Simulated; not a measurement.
**Run report: TaMo17Te36, single-point calculation (part 1 of 2)**

System: TaMo17Te36 (defect cell, 54 atoms in the cell).
Method: DFT PBE, scalar-relativistic, plane waves, PAW, spin-polarised.

The structure derives from an entry of the Crystallography Open Database. Figures and captions count atoms from 1; the log counts them from 0 in places.

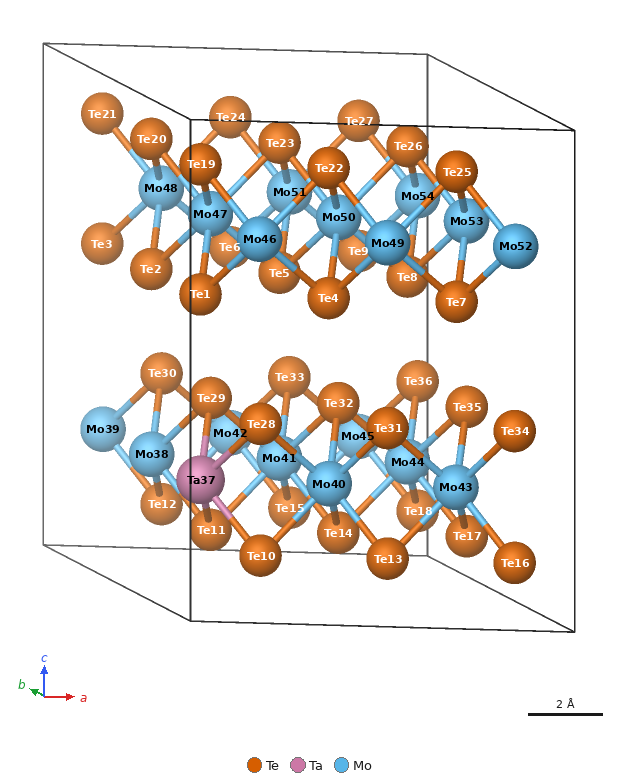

Fig. 1: The structure (ball-and-stick view of the cell of the calculation, seen slightly off an axis; atoms are numbered from 1 in the order of the input). An atom can appear more than once, as a periodic image.

**Input file**
```yaml
crystal:
  lattice:
    - [10.5546, 0.0, 0.0]
    - [-5.2773, 9.140552, 0.0]
    - [0.0, 0.0, 13.9736]
  atoms:
    - { symbol: Te, position: [0.1111820331, 0.2222003903, 0.62007198] }
    - { symbol: Te, position: [0.1109493878, 0.5555215693, 0.6201163632] }
    - { symbol: Te, position: [0.1110089927, 0.8887416378, 0.6200867793] }
    - { symbol: Te, position: [0.4446681425, 0.2223800328, 0.6200981996] }
    - { symbol: Te, position: [0.4446361047, 0.5555282688, 0.6201352124] }
    - { symbol: Te, position: [0.4443986816, 0.8888576049, 0.6201400868] }
    - { symbol: Te, position: [0.7778694588, 0.2224388436, 0.6201061452] }
    - { symbol: Te, position: [0.7778177952, 0.5555314237, 0.6197622565] }
    - { symbol: Te, position: [0.777811139, 0.888610941, 0.6201139064] }
    - { symbol: Te, position: [0.2240743283, 0.1092135793, 0.1190359733] }
    - { symbol: Te, position: [0.2240318661, 0.4479809975, 0.11881987] }
    - { symbol: Te, position: [0.2227976355, 0.7779089165, 0.1200590419] }
    - { symbol: Te, position: [0.5553984728, 0.1107049298, 0.1201332376] }
    - { symbol: Te, position: [0.5549515855, 0.4441741398, 0.1211704188] }
    - { symbol: Te, position: [0.5555735892, 0.7779912258, 0.1202130669] }
    - { symbol: Te, position: [0.8855004605, 0.1093961839, 0.1189584177] }
    - { symbol: Te, position: [0.8892090663, 0.4440378706, 0.1214082426] }
    - { symbol: Te, position: [0.889356897, 0.7783674817, 0.1212148248] }
    - { symbol: Te, position: [0.1111839304, 0.2221626862, 0.879342581] }
    - { symbol: Te, position: [0.1109835195, 0.5555145184, 0.8794300298] }
    - { symbol: Te, position: [0.1110490096, 0.8888263642, 0.8794332219] }
    - { symbol: Te, position: [0.4446069413, 0.2223298164, 0.8794182746] }
    - { symbol: Te, position: [0.4445911584, 0.555503461, 0.879407554] }
    - { symbol: Te, position: [0.4444283491, 0.8888900215, 0.8794499696] }
    - { symbol: Te, position: [0.7778603202, 0.2223567482, 0.8794158564] }
    - { symbol: Te, position: [0.777778677, 0.5555373817, 0.8797521753] }
    - { symbol: Te, position: [0.7778367548, 0.8886908885, 0.8793965207] }
    - { symbol: Te, position: [0.2242284058, 0.1090763293, 0.381665528] }
    - { symbol: Te, position: [0.2242733468, 0.4480926277, 0.3817865454] }
    - { symbol: Te, position: [0.222841277, 0.7779700643, 0.3804873248] }
    - { symbol: Te, position: [0.5553143067, 0.1106338557, 0.3803372456] }
    - { symbol: Te, position: [0.5549731494, 0.4441898009, 0.3793424608] }
    - { symbol: Te, position: [0.5555301316, 0.7780468314, 0.3802622478] }
    - { symbol: Te, position: [0.8856462061, 0.1094315134, 0.381757798] }
    - { symbol: Te, position: [0.8892713405, 0.4440780297, 0.379188289] }
    - { symbol: Te, position: [0.8893618271, 0.7783439906, 0.3793074064] }
    - { symbol: Ta, position: [0.111372539, 0.2223271218, 0.250413984] }
    - { symbol: Mo, position: [0.112804981, 0.5579399399, 0.2503186602] }
    - { symbol: Mo, position: [0.112581008, 0.8876775489, 0.2502932543] }
    - { symbol: Mo, position: [0.4455805538, 0.2210476968, 0.2502743434] }
    - { symbol: Mo, position: [0.4453153415, 0.5577342749, 0.2502716348] }
    - { symbol: Mo, position: [0.4444079473, 0.8888303393, 0.250291959] }
    - { symbol: Mo, position: [0.7754684715, 0.2206230068, 0.2503309404] }
    - { symbol: Mo, position: [0.7776558715, 0.55554029, 0.2503491519] }
    - { symbol: Mo, position: [0.7758557921, 0.888033535, 0.2503011876] }
    - { symbol: Mo, position: [0.2223540216, 0.1110421377, 0.7496424778] }
    - { symbol: Mo, position: [0.2222704765, 0.4445206931, 0.7496764578] }
    - { symbol: Mo, position: [0.2220564396, 0.7776698547, 0.7496974325] }
    - { symbol: Mo, position: [0.5556862652, 0.111253757, 0.7496753246] }
    - { symbol: Mo, position: [0.556036182, 0.44463019, 0.7496704059] }
    - { symbol: Mo, position: [0.5556451938, 0.7777081528, 0.7496884826] }
    - { symbol: Mo, position: [0.888825312, 0.1110104265, 0.7496414088] }
    - { symbol: Mo, position: [0.8886988794, 0.4446625957, 0.7496900733] }
    - { symbol: Mo, position: [0.8887594254, 0.777309627, 0.7496749595] }
magnetization:
  spin_polarized: true
basis:
  ecutwfc: 420
  fft_grid_basis: typed
kpoints:
  mp_grid: { grid: [3, 3, 1] }
hamiltonian:
  xc: pbe
  pseudopotentials: { kind: paw }
scf:
  occupations: { method: gaussian, width: 0.05 }
  n_extra_bands: 20
output:
  forces: true
  stress: false
  eigenvalues: true
  bader: false
  write_density: false
  volumetric_format: npy
  populations: true
  band_densities:
    - { e_range: [-0.25, 0.25] }
    - { e_range: [-1.2, 0.0] }
    - { e_range: [0.0, 1.2] }
  dos:
    e_range: [-30, 8]
    de: 0.02
    method: { smearing: { sigma: 0.03, scheme: gaussian } }
    projected: { site_lists: { Mo: [Mo], Ta: [Ta], Te: [Te] } }
checkpoint:
  read: start.run
  write: ck
  compress: false
  write_wavefunctions: false
  write_every: 100000
```

Run on 8 threads of Intel Xeon (Granite Rapids), 32 GiB of memory available, shared host.

Launched with:
```bash
dft run input.yaml --threads 8 --pin off --max-ram 16384MiB --backend cpu --events-out ev --progress --plain --runs-dir out
```

**Log**
```
Warning: checkpoint.read: spin seed differs: saved 95f8d2538b07…, current fabeab18c3a5…; the loaded state replaces the seed-built initial guess (but the starting_ns of a DFT+U solve that opens without the state's occupation matrices), so the run may converge into the producing seed's basin, or, where the symmetry group that follows from this deck's starting moments and starting_ns does not hold the saved magnetisation, lose that magnetisation at its first build. Where atoms have moved since the state was saved, this difference can also decide whether moments are moved with them. A self-consistent run of this deck without the state starts from its starting moments and, under a DFT+U term, its starting_ns
scf.n_extra_bands = 20 over 414 filled bands (N_el = 827.0): the run solves 434 bands
Engine: dft, x86_64-unknown-linux-gnu
Pseudopotentials: kind: paw
Pseudopotential: Te, paw, valence charge 16, recommended cutoff 420 eV (normal), Te.paw
Pseudopotential: Ta, paw, valence charge 13, recommended cutoff 420 eV (normal), Ta.paw
Pseudopotential: Mo, paw, valence charge 14, recommended cutoff 420 eV (normal), Mo.paw
Functional definition: PBE
  parameter kappa = 0.804
  parameter beta = 0.06672455060314922
  exchange = pbe_x(kappa = kappa, mu = beta*pi^2/3)
  correlation = pbe_c(beta = beta)
Crystal: 54 atoms, lattice volume = 1348.101 Å³
Basis set: ecut = 420 eV, 26369 PW (Γ), exchange–correlation on 144×144×192 points (8 copies of the dense FFT grid, shifted against one another)
Bands: 434, of which v1, the nominal top of the filled ones, is band 414 counted from 1 (413 counted from 0)
Symmetry: 1 space group operations
Space group: P1 (ITA 1), of the structure as read, at distance tolerance 1.1e-4 Å
k-points: 5 of 9 (time reversal used)
Non-local potential: Te, projectors of the file, l = 0: 2, l = 1: 2, l = 2: 2, l = 3: 2
Non-local potential: Ta, projectors of the file, l = 0: 3, l = 1: 2, l = 2: 2, l = 3: 1
Non-local potential: Mo, projectors of the file, l = 0: 3, l = 1: 2, l = 2: 2, l = 3: 1
PAW form: soft (Blöchl's): semilocal exchange-correlation on the pseudo side does not see the compensation charge
PAW one-centre angular grid: Te, 590 points (default); XC on 64 Gauss nodes
PAW one-centre angular grid: Ta, 590 points (default); XC on 64 Gauss nodes
PAW one-centre angular grid: Mo, 590 points (default); XC on 64 Gauss nodes
Initial density: read from a saved state, or passed on in memory by an earlier SCF of this step, an earlier step, the calling program or the single point that the run made first
Stability of the state it starts from, as read at its close in the collinear treatment: not read negative (Ritz values of 1 − χ₀K, real part plus size of imaginary part, from 0.94 to 0.99, by its mixing steps under no symmetry); its run was given moments
Initial wavefunctions: pseudopotential atomic-orbital guess
Functional: x = pbe(κ = 0.804, μ = 0.2195149727645171), c = pbe(β = 0.06672455060314922)
iter 1 solved again at ethr=7.27e-9 eV; its pass at ethr=3.10e-3 eV (dr2=6.01e-5 eV) is discarded
SCF iter   1: F=—  HF=-345476.375118 eV  |F-HF|=—  |Δ(HF+E_count)|=         —  Δρ=7.86e-7 (↑7.82e-7 ↓7.86e-7)  dr2=8.28e-8  dr2_m=5.65e-12  M=-0.000 μB ∫|m|=0.000 μB  β_m=0.30  ethr=7.27e-9  ⟨swp⟩=4.2  Hψ=35476  notcnv=0
preconditioner: auto → Resta (q_TF=auto, 2.515 Å⁻¹)  ε∞=10.7  [insulator: Δε(μ)=0.130 eV  Ē_g=5.825 eV  σ=0.050 eV  W_gap=0.82  n_scr=340 (ndim 8)  ℏωp=18.2 eV  f_vac=0.017  D(μ)=15.69/eV (n_scr^D=72)  ε∞_Penn≈10.7]
spin=Collinear: Resta preconditioning applied to the charge; magnetization (m = ρ↑ − ρ↓) channel mixes plain (no charge-response kernel on spin).
SCF iter   2: F=-345476.375118 eV  HF=-345476.375118 eV  |F-HF|=6.00e-9  |Δ(HF+E_count)|=   5.97e-8  Δρ=4.45e-7 (↑4.38e-7 ↓4.45e-7)  dr2=1.87e-8  dr2_m=3.28e-12  M=-0.000 μB ∫|m|=0.000 μB  ethr=1.00e-11  ⟨swp⟩=6.6  Hψ=17936  notcnv=0
SCF 1 converged in 2 iterations: F = -345476.375118 eV  dr2 = 1.87e-8
  greatest PAW one-centre occupation: 0.999 electrons in one spin orbital (limit 2), on the Ta atom at site 36 (counted from 0), in its partial waves of l = 0
NSCF: frozen V_eff on 5 k-points
SCF converged after 2 iterations
Stability not told: four more passes, on both sides of the state, did not bear out a value that the check read (what they give back stands 1.0e-1 off what the trial steps together say and has a step dependence of 1.4e-4, where 8.9e-2 is allowed for the two together; they point to 8.9e-1, and to 7.9e-1 with those two taken off, where more than the noise floor of 1.9e-5 is asked); the value that it reports is 4.0e-1: no lower mode is shown, and none is ruled out
Magnetization: -0.0000 μB (413.5000 up, 413.5000 down)
Absolute magnetization: 0.0000 μB (∫|ρ↑−ρ↓|, with the PAW one-centre terms)
Spin contamination: 0.0000 ħ² per cell (⟨S²⟩ above its minimum at these occupations)
Per-site moments (μB) at R_I (Å): [(3.865382245138245e-8, 1.122733229165663), (-7.034886560496158e-9, 1.1222616510893337), (-4.087457349162222e-9, 1.122293374404527), (-1.1416105094867422e-8, 1.1222355829783253), (-1.4724709260608841e-8, 1.1222439912805775), (-7.419296777584746e-8, 1.1227165897850306), (-7.5740569789942e-9, 1.1223143327939469), (9.015223836754144e-9, 1.1224735514816204), (-7.833346304069622e-9, 1.1222866916501852), (-1.4990829804730898e-7, 1.1268564245090158), (-1.5397403623744276e-7, 1.1269639539946066), (-1.628633445957687e-9, 1.118711034378683), (-3.3951813208710513e-9, 1.1188064643174167), (-6.497015454573264e-8, 1.1222871519623838), (-4.711866788421048e-9, 1.1187918479893053), (-1.52023947432739e-7, 1.1266779340689712), (-6.512702758443549e-8, 1.1223703922785282), (-6.385317400642269e-8, 1.122464879516827), (4.134088175898179e-8, 1.123118894040312), (-3.998593801381179e-9, 1.1228629693217926), (-2.2875143624556975e-9, 1.1228994538266568), (-9.21632810322454e-9, 1.122902829377411), (-1.2692090254937198e-8, 1.1229499033988037), (-7.32090381454531e-8, 1.1235487562495272), (-4.557264714068577e-9, 1.1229460657091785), (1.1603479535875523e-8, 1.1230450124157774), (-5.841254193501547e-9, 1.1228706932464443), (-1.5299353540914058e-7, 1.1270219320621109), (-1.5777355383720351e-7, 1.1266283306112208), (-3.912239426203625e-9, 1.1185070603204514), (-5.2584695194394225e-9, 1.1183022209761684), (-6.723523085049251e-8, 1.1215174480803978), (-6.4030255042422365e-9, 1.1186078041769874), (-1.545800863271062e-7, 1.1271958587210227), (-6.637261087388031e-8, 1.1220445663191523), (-6.682760528152373e-8, 1.1217258694379169), (-4.6350559541861227e-7, 1.1390939308352424), (4.1906586562567173e-7, 1.1185825871637338), (5.12469970936354e-7, 1.1185070603204514), (4.154447592309024e-7, 1.118503381892767), (5.871441857814245e-7, 1.1186849796666796), (-1.029723962187318e-6, 1.1229890623244174), (5.444575989258756e-7, 1.1183022209761684), (1.0561951459050485e-7, 1.1215174480803978), (4.265427712989613e-7, 1.1186078041769874), (-4.195443547715592e-7, 1.1225875893891277), (-3.672495431669802e-7, 1.1226702562426596), (3.827099808628506e-7, 1.1222616510893337), (3.9662217279414014e-7, 1.1222355829783253), (2.8417672455431055e-9, 1.1224869599510607), (4.0063248340707124e-7, 1.1222439912805775), (-3.624342167741804e-7, 1.1227507407237465), (-9.596533122099492e-8, 1.1224735514816204), (-9.403264181074884e-8, 1.1224702664727908)]
Free energy (F): -345476.375118 eV
Harris-Foulkes:  -345476.375118 eV  (|F-HF|=6.00e-9)
Internal energy: -345476.355507 eV  (E = F + TS)
E sigma→0 (E₀):  -345476.365312 eV
Entropy (-TS):   -0.019611 eV (-0.363 meV/atom)
Fermi energy:    12.421941 eV
--- Per-component energies (eV) ---
  E_band       = -10288.680088
  E_kinetic    = 14410.274224
  E_local      = -65455.208902  (includes V_loc(G=0)·N_el)
  E_nonlocal   = -8703.058523
  E_hartree    = 36796.189808
  E_xc         = -7829.132754
  E_vxc        = -7870.602315  (∫ρ·V_xc dr)
  E_paw        = -230680.582473  (= ΣΔE_a)
  E_vpaw       = -16262.463264  (= ΣTr[D̂ρ^β])
  E_aug_tail   = -0.005369  (compensation charges beyond the density's cutoff)
  E_ewald      = -84014.831519
  E_smearing   = -0.019611  (= −TS)
  E_closure    = -0.000000  (closes the sum)
  Σ components = -345476.375118   (vs F -345476.375118, Δ=0.00e0)
--- Forces (eV/Å), atoms counted from 1 ---
  atom   1  Te    -0.00218970     0.00037098    -0.01014764
  atom   2  Te     0.00119613     0.00016642    -0.00969202
  atom   3  Te     0.00048866    -0.00235818    -0.00832902
  atom   4  Te     0.00110219    -0.00028825    -0.01088489
  atom   5  Te    -0.00234462     0.00131744    -0.01033435
  atom   6  Te     0.00565118     0.00094684    -0.01195202
  atom   7  Te     0.00049691    -0.00608331    -0.00969353
  atom   8  Te     0.00057004    -0.00001134    -0.01486456
  atom   9  Te    -0.00417845     0.00575064    -0.01015676
  atom  10  Te     0.02877246    -0.01364643    -0.02641946
  atom  11  Te     0.00338427     0.03082894    -0.01199032
  atom  12  Te    -0.00358498    -0.00238814    -0.00483944
  atom  13  Te     0.00225936    -0.00224093    -0.00403756
  atom  14  Te     0.00278271     0.00199586     0.00215034
  atom  15  Te    -0.00409856     0.00275673    -0.00590360
  atom  16  Te    -0.02286579    -0.01864705    -0.02092616
  atom  17  Te     0.00114427     0.00511946    -0.00050912
  atom  18  Te    -0.00057922    -0.00638803     0.00325038
  atom  19  Te    -0.00442647     0.00064487     0.00631658
  atom  20  Te    -0.00226957    -0.00078351    -0.00359900
  atom  21  Te    -0.00115131    -0.00571994    -0.00537153
  atom  22  Te     0.00176967     0.00289608    -0.00520661
  atom  23  Te     0.00081591     0.00157208    -0.00508110
  atom  24  Te     0.00455174    -0.00055419    -0.00771249
  atom  25  Te     0.00030175    -0.00087213    -0.00574450
  atom  26  Te     0.00321839    -0.00008850     0.00429641
  atom  27  Te    -0.00129060     0.00256000    -0.00380064
  atom  28  Te     0.01660315    -0.00496160     0.00301486
  atom  29  Te    -0.00821393     0.02928691     0.00426022
  atom  30  Te    -0.00360518    -0.00703171    -0.00259248
  atom  31  Te     0.00605918     0.00333525     0.00719378
  atom  32  Te    -0.00306988    -0.00201098    -0.00455741
  atom  33  Te     0.00318744    -0.00198943     0.00496729
  atom  34  Te    -0.03640919    -0.02528380     0.00307041
  atom  35  Te     0.00177622     0.00088575    -0.00347104
  atom  36  Te    -0.00189860     0.00033846    -0.00252161
  atom  37  Ta    -0.00333419    -0.00134186    -0.00008637
  atom  38  Mo    -0.03843198    -0.03191342     0.00882693
  atom  39  Mo    -0.04134058    -0.00848579     0.00952065
  atom  40  Mo    -0.00405083     0.03110397     0.01109245
  atom  41  Mo     0.04459118    -0.02602032     0.00748885
  atom  42  Mo     0.00520829     0.00758727    -0.00569147
  atom  43  Mo     0.01107939     0.04670858     0.00973715
  atom  44  Mo     0.01045358     0.00428420    -0.00980226
  atom  45  Mo     0.03091814    -0.01181968     0.01161289
  atom  46  Mo    -0.00059593     0.00086615     0.01447223
  atom  47  Mo     0.00351195    -0.00014486     0.01141752
  atom  48  Mo     0.00778896     0.00595061     0.01537025
  atom  49  Mo    -0.00071716    -0.00817717     0.01762612
  atom  50  Mo    -0.00929844    -0.00412618     0.01706523
```

Cost: the run behind this (54 atoms in its input, 2 SCF iterations) took 13 min of wall time on 8 threads of Intel Xeon 6975P-C (Granite Rapids). The machine was shared with other jobs. The program was a development build.
